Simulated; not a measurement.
# C₂H₇BrInN: single points with varied inputs

Aim: run C₂H₇BrInN under a spread of inputs, and see what each costs and gives.

The runs use an electronic-structure code, Gaussian basis; the settings change from run to run.

### 1 The relaxed structure

The geometry comes from an earlier relaxation with PBE0-D4 in a triple-zeta def2 set; it is a stationary point, not always the lowest conformer. In takes a core potential in def2 sets; no spin-orbit term is included.

SMILES `C[N](C)[InH][Br]`, 12 atoms, charge 0, spin multiplicity 1.

Atoms are counted from 1 here; the program's logs count them from 0.

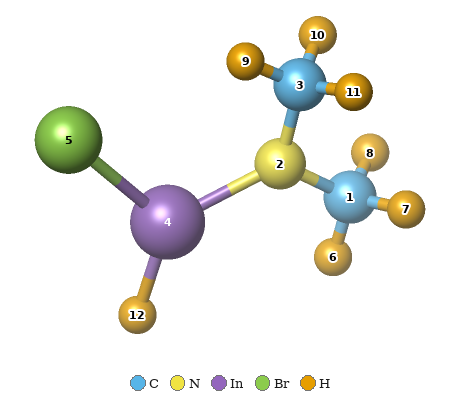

The geometry (carbon blue, nitrogen yellow, indium purple, bromine green, hydrogen amber); atoms are numbered from 1 in the order of the file.

### 2 wB97M-V/def2-SVP

Options: high accuracy, the search for lower states set to off.

The input, in.yaml:

```yaml
crystal:
  periodic: [false, false, false]
  atoms:
    - {symbol: C, position_ang: [-0.516948, -0.673005, 1.252256]}
    - {symbol: N, position_ang: [-0.042743, -0.040485, 0.049063]}
    - {symbol: C, position_ang: [1.188797, 0.680804, 0.234664]}
    - {symbol: In, position_ang: [-1.011900, -0.164030, -1.692963]}
    - {symbol: Br, position_ang: [0.197023, 1.084905, -3.458815]}
    - {symbol: H, position_ang: [-1.452066, -1.211679, 1.077729]}
    - {symbol: H, position_ang: [-0.702515, 0.061812, 2.050251]}
    - {symbol: H, position_ang: [0.213471, -1.396872, 1.644290]}
    - {symbol: H, position_ang: [1.514627, 1.144921, -0.697967]}
    - {symbol: H, position_ang: [1.994793, 0.016414, 0.580552]}
    - {symbol: H, position_ang: [1.078559, 1.476202, 0.986921]}
    - {symbol: H, position_ang: [-2.461100, -0.978967, -2.025972]}
basis:
  gaussian: {orbitals: def2-SVP}
hamiltonian: {xc: {name: wB97M-V}}
accuracy: high
scf: {lower_state_search: off}
output: {forces: true}
```

Command:

```
$ dft run in.yaml --threads 2 --pin off --events-out ev --progress --plain --max-ram 32768MiB --backend cpu
```

Output:

```text
Functional definition: wB97M-V
  name "wB97M-V"
  cite "Mardirossian & Head-Gordon, J. Chem. Phys. 144, 214110 (2016) doi:10.1063/1.4952647"
  cite "Becke, J. Chem. Phys. 107, 8554 (1997) doi:10.1063/1.475007"
  cite "Vydrov & Van Voorhis, J. Chem. Phys. 133, 244103 (2010) doi:10.1063/1.3521275"
  # Of w^i u^j: cxij and so on, Table III.
  parameter omega = 0.3/bohr
  parameter cx = 0.15
  parameter cx01 = 1.007
  parameter cx10 = 0.259
  parameter css00 = 0.443
  parameter css04 = -1.437
  parameter css10 = -4.535
  parameter css20 = -3.390
  parameter css43 = 4.278
  parameter cos00 = 1.000
  parameter cos10 = 1.358
  parameter cos20 = 2.924
  parameter cos21 = -8.812
  parameter cos60 = -1.390
  parameter cos61 = 9.142
  parameter b = 6.0
  parameter c = 0.01
  gx(w, u) = 1 - cx + cx01*u + cx10*w
  gss(w, u) = css00 + css04*u^4 + css10*w + css20*w^2 + css43*w^4*u^3
  gos(w, u) = cos00 + cos10*w + (cos20 + cos21*u)*w^2 + (cos60 + cos61*u)*w^6
  exchange = spin_sum(e_x_unif_sr(omega)*gx(b97_w, b97_u_x)) + cx*exact_x_sr(omega) + exact_x_lr(omega)
  correlation = spin_sum(e_c_pw_mod_same_spin*gss(b97_w, b97_u_same))
      + integral(e_c_pw_mod_opposite_spin*gos(b97_w_opposite, b97_u_opposite)) + vv10(b, c)
these checks for a lower state are left out or cut short: stability, starts, cluster_reference, orbital_swaps, neighbouring_geometries, increment
3197 factors; integrals over basis functions are off by at most 1.2e-8 eV
515 factors; integrals over basis functions are off by at most 2.3e-9 eV
mean field evaluation 1: about -78875.6563 eV, gradient 4.4e1 eV
mean field evaluation 2: about -78873.8842 eV, gradient 5.5e1 eV
mean field evaluation 4: about -78880.5673 eV, gradient 2.3e0 eV
mean field evaluation 8: about -78880.7224 eV, gradient 1.0e-1 eV
mean field evaluation 16: about -78880.7224 eV, gradient 9.8e-5 eV
mean field -78880.72240745 eV, -2898.8130811998 hartree, gradient 7.3e-8 eV, S^2 0.000000; 0 other end points of the search recorded, 0 dependent functions left out
the calculation of the forces begins
reference -78880.72241317 eV, -2898.8130814101 hartree; 41, 41 occupied and 94, 94 virtual orbitals, 3197 factors
Total energy: -78880.72241317 eV, -2898.8130814101 hartree
Atom 0 at    -0.516948    -0.673005     1.252256 Å, force     0.046716     0.050895    -0.079345 eV/Å
Atom 1 at    -0.042743    -0.040485     0.049063 Å, force    -0.022653    -0.015888     0.006576 eV/Å
Atom 2 at     1.188797     0.680804     0.234664 Å, force    -0.070192    -0.043511    -0.002214 eV/Å
Atom 3 at    -1.011900    -0.164030    -1.692963 Å, force    -0.166690    -0.064128    -0.140347 eV/Å
Atom 4 at     0.197023     1.084905    -3.458815 Å, force     0.064473     0.067034    -0.096296 eV/Å
Atom 5 at    -1.452066    -1.211679     1.077729 Å, force    -0.229437    -0.138514    -0.019159 eV/Å
Atom 6 at    -0.702515     0.061812     2.050251 Å, force    -0.048464     0.131165     0.199269 eV/Å
Atom 7 at     0.213471    -1.396872     1.644290 Å, force     0.136544    -0.163910     0.117512 eV/Å
Atom 8 at     1.514627     1.144921    -0.697967 Å, force     0.093663     0.121481    -0.225221 eV/Å
Atom 9 at     1.994793     0.016414     0.580552 Å, force     0.201029    -0.118038     0.079200 eV/Å
Atom 10 at     1.078559     1.476202     0.986921 Å, force     0.011448     0.183717     0.162967 eV/Å
Atom 11 at    -2.461100    -0.978967    -2.025972 Å, force    -0.016437    -0.010303    -0.002942 eV/Å
Dipole moment:    -0.222647    -0.261352     0.437051 e Å
Checks for a lower state left out: stability, starts, cluster_reference, orbital_swaps, neighbouring_geometries, increment
```

Run time: 44 s. Hardware: 2 threads of AMD EPYC 7R13, shared host; peak memory 0.86 GiB.

Largest force 0.272 eV/Å, dipole 2.67 D.

### 3 SVWN5/def2-TZVP

Set apart from the defaults: atoms shaken by 0.15 Å, high accuracy.

The input, in.yaml:

```yaml
crystal:
  periodic: [false, false, false]
  atoms:
    - {symbol: C, position_ang: [-0.415383, -0.522451, 1.456756]}
    - {symbol: N, position_ang: [0.083780, -0.240846, 0.158312]}
    - {symbol: C, position_ang: [1.054385, 0.884805, 0.233243]}
    - {symbol: In, position_ang: [-0.736306, -0.028701, -1.708325]}
    - {symbol: Br, position_ang: [-0.008525, 0.816680, -3.371344]}
    - {symbol: H, position_ang: [-1.495967, -1.238304, 1.028663]}
    - {symbol: H, position_ang: [-0.705534, 0.118092, 2.148726]}
    - {symbol: H, position_ang: [0.116825, -1.295184, 1.884246]}
    - {symbol: H, position_ang: [1.383779, 1.193071, -0.647656]}
    - {symbol: H, position_ang: [2.120641, -0.047459, 0.927646]}
    - {symbol: H, position_ang: [1.150989, 1.686414, 1.063321]}
    - {symbol: H, position_ang: [-2.490145, -0.898718, -2.070690]}
basis:
  gaussian: {orbitals: def2-TZVP}
hamiltonian: {xc: {name: SVWN5}}
accuracy: high
output: {forces: true}
```

Same command.

Output:

```text
Functional definition: SVWN5
  name "SVWN5"
  cite "Dirac, Proc. Camb. Phil. Soc. 26, 376 (1930) doi:10.1017/S0305004100016108"
  cite "Slater, Phys. Rev. 81, 385 (1951) doi:10.1103/PhysRev.81.385"
  cite "Vosko, Wilk & Nusair, Can. J. Phys. 58, 1200 (1980) doi:10.1139/p80-159"
  exchange = slater_x
  correlation = vwn5_c
4375 factors; integrals over basis functions are off by at most 4.4e-8 eV
mean field evaluation 1: about -78736.3148 eV, gradient 9.2e1 eV
mean field evaluation 2: about -78554.0662 eV, gradient 2.4e2 eV
mean field evaluation 4: about -78752.5302 eV, gradient 4.5e1 eV
mean field evaluation 8: about -78756.8184 eV, gradient 6.8e-1 eV
mean field evaluation 16: about -78756.8130 eV, gradient 8.3e-4 eV
mean field -78756.81302839 eV, -2894.2594955082 hartree, gradient 6.4e-8 eV, S^2 0.000000; 0 other end points of the search recorded, 0 dependent functions left out
the calculation of the forces begins
reference -78756.81303347 eV, -2894.2594956949 hartree; 41, 41 occupied and 192, 192 virtual orbitals, 4375 factors
Total energy: -78756.81303347 eV, -2894.2594956949 hartree
Atom 0 at    -0.415383    -0.522451     1.456756 Å, force    -3.976781    -5.615692    -6.660380 eV/Å
Atom 1 at     0.083780    -0.240846     0.158312 Å, force     0.908669     4.567616    -0.158086 eV/Å
Atom 2 at     1.054385     0.884805     0.233243 Å, force     1.295171    -5.423115     7.052624 eV/Å
Atom 3 at    -0.736306    -0.028701    -1.708325 Å, force    -7.180444    -6.679868    10.781520 eV/Å
Atom 4 at    -0.008525     0.816680    -3.371344 Å, force     5.191181     5.671390   -10.784612 eV/Å
Atom 5 at    -1.495967    -1.238304     1.028663 Å, force     2.439133     1.896920     1.939389 eV/Å
Atom 6 at    -0.705534     0.118092     2.148726 Å, force    -1.413395     4.002548     2.889678 eV/Å
Atom 7 at     0.116825    -1.295184     1.884246 Å, force     1.906672    -1.966586     1.305780 eV/Å
Atom 8 at     1.383779     1.193071    -0.647656 Å, force     1.877149     1.440092    -4.236465 eV/Å
Atom 9 at     2.120641    -0.047459     0.927646 Å, force    -1.376302     2.560417    -1.602218 eV/Å
Atom 10 at     1.150989     1.686414     1.063321 Å, force    -1.179160    -1.036402    -1.097115 eV/Å
Atom 11 at    -2.490145    -0.898718    -2.070690 Å, force     1.508108     0.582681     0.569883 eV/Å
Dipole moment:     0.046783     0.222855     0.100049 e Å
```

Run time: 25 s. Hardware: 2 threads of AMD EPYC 7R13, shared host; peak memory 1.5 GiB.

Largest force 14.575 eV/Å, dipole 1.19 D.

### 4 r2SCAN50/def2-mTZVPP

Set apart from the defaults: high accuracy.

The input, in.yaml:

```yaml
crystal:
  periodic: [false, false, false]
  atoms:
    - {symbol: C, position_ang: [-0.516948, -0.673005, 1.252256]}
    - {symbol: N, position_ang: [-0.042743, -0.040485, 0.049063]}
    - {symbol: C, position_ang: [1.188797, 0.680804, 0.234664]}
    - {symbol: In, position_ang: [-1.011900, -0.164030, -1.692963]}
    - {symbol: Br, position_ang: [0.197023, 1.084905, -3.458815]}
    - {symbol: H, position_ang: [-1.452066, -1.211679, 1.077729]}
    - {symbol: H, position_ang: [-0.702515, 0.061812, 2.050251]}
    - {symbol: H, position_ang: [0.213471, -1.396872, 1.644290]}
    - {symbol: H, position_ang: [1.514627, 1.144921, -0.697967]}
    - {symbol: H, position_ang: [1.994793, 0.016414, 0.580552]}
    - {symbol: H, position_ang: [1.078559, 1.476202, 0.986921]}
    - {symbol: H, position_ang: [-2.461100, -0.978967, -2.025972]}
basis:
  gaussian: {orbitals: def2-mTZVPP}
hamiltonian: {xc: {name: r2SCAN50}}
accuracy: high
```

Same command.

Output:

```text
Functional definition: r2SCAN50
  name "r2SCAN50"
  cite "Bursch, Neugebauer, Ehlert & Grimme, J. Chem. Phys. 156, 134105 (2022) doi:10.1063/5.0086040"
  cite "Furness, Kaplan, Ning, Perdew & Sun, J. Phys. Chem. Lett. 11, 8208 (2020) doi:10.1021/acs.jpclett.0c02405"
  cite "Furness, Kaplan, Ning, Perdew & Sun, J. Phys. Chem. Lett. 11, 9248 (2020) doi:10.1021/acs.jpclett.0c03077"
  parent r2scan
  parameter a = 0.5
  parameter k0 = 0.174
  parameter k1 = 0.065
  parameter a1 = 4.9479
  exchange = (1 - a)*r2scan_x(k0 = k0, k1 = k1, a1 = a1) + a*exact_x
  correlation = r2scan_c
3634 factors; integrals over basis functions are off by at most 2.7e-8 eV
mean field evaluation 1: about -78890.9821 eV, gradient 5.3e1 eV
mean field evaluation 2: about -78880.2400 eV, gradient 8.3e1 eV
mean field evaluation 4: about -78897.3181 eV, gradient 3.9e0 eV
mean field evaluation 8: about -78897.4110 eV, gradient 1.7e-1 eV
mean field evaluation 16: about -78897.4111 eV, gradient 7.6e-5 eV
mean field -78897.41107509 eV, -2899.4263784236 hartree, gradient 5.7e-8 eV, S^2 0.000000; 0 other end points of the search recorded, 0 dependent functions left out
reference -78897.41107594 eV, -2899.4263784548 hartree; 41, 41 occupied and 128, 128 virtual orbitals, 3634 factors
Total energy: -78897.41107594 eV, -2899.4263784548 hartree
```

Wall time 28 s (2 threads of AMD EPYC 7R13, shared host); peak memory 1.1 GiB.

### 5 PBE-QIDH/STO-3G

This run has multiplicity 3, atoms shaken by 0.08 Å.

The input, in.yaml:

```yaml
crystal:
  periodic: [false, false, false]
  atoms:
    - {symbol: C, position_ang: [-0.540399, -0.707880, 1.390090]}
    - {symbol: N, position_ang: [-0.208216, 0.051239, 0.050480]}
    - {symbol: C, position_ang: [1.085856, 0.677934, 0.079327]}
    - {symbol: In, position_ang: [-1.209271, -0.222802, -1.767193]}
    - {symbol: Br, position_ang: [0.180364, 1.145735, -3.636803]}
    - {symbol: H, position_ang: [-1.513712, -1.198487, 0.940078]}
    - {symbol: H, position_ang: [-0.781190, 0.141779, 2.067521]}
    - {symbol: H, position_ang: [0.175933, -1.317747, 1.832729]}
    - {symbol: H, position_ang: [1.652649, 1.205880, -0.879428]}
    - {symbol: H, position_ang: [1.935976, 0.055084, 0.454371]}
    - {symbol: H, position_ang: [1.205071, 1.282309, 0.973832]}
    - {symbol: H, position_ang: [-2.393107, -0.912700, -1.911463]}
basis:
  gaussian: {orbitals: STO-3G}
magnetization: {spin_polarized: true, initial_magnetization: 2}
hamiltonian: {xc: {name: PBE-QIDH}}
```

Launched as before.

Output:

```text
Functional definition: PBE-QIDH
  name "PBE-QIDH"
  cite "Brémond, Sancho-García, Pérez-Jiménez & Adamo, J. Chem. Phys. 141, 031101 (2014) doi:10.1063/1.4890314"
  cite "Perdew, Burke & Ernzerhof, Phys. Rev. Lett. 77, 3865 (1996) doi:10.1103/PhysRevLett.77.3865"
  parameter a = 3^(-1/3)
  parameter c = 1/3
  exchange = (1 - a)*pbe_x + a*exact_x
  correlation = (1 - c)*pbe_c + c*(mp2_os + mp2_ss)
855 factors; integrals over basis functions are off by at most 4.8e-5 eV
mean field evaluation 1: about -227561.5978 eV, gradient 1.2e1 eV
mean field evaluation 2: about -227561.6895 eV, gradient 1.2e1 eV
mean field evaluation 4: about -227564.1452 eV, gradient 2.5e0 eV
mean field evaluation 8: about -227565.4348 eV, gradient 1.1e0 eV
mean field evaluation 16: about -227565.5814 eV, gradient 7.8e-3 eV
mean field -227565.58135285 eV, -8362.8808652260 hartree, gradient 4.1e-6 eV, S^2 2.023023; 1 other end points of the search recorded, 0 dependent functions left out
30 core orbitals not correlated: weight in the atoms' cores, before any rotation towards them, 1.000 or more for the frozen orbitals, at most 0.000 for the correlated occupied ones
reference -227565.58136114 eV, -8362.8808655307 hartree; 26, 24 occupied and 11, 13 virtual orbitals, 855 factors
second order -5.67176360 eV of doubles, -0.00000000 eV of singles
Total energy: -227567.47194900 eV, -8362.9503433533 hartree
```

Wall time 4.8 s (2 threads of AMD EPYC 7R13, shared host).

⟨S²⟩ 2.023.

(Continued in part 2 of 2.)
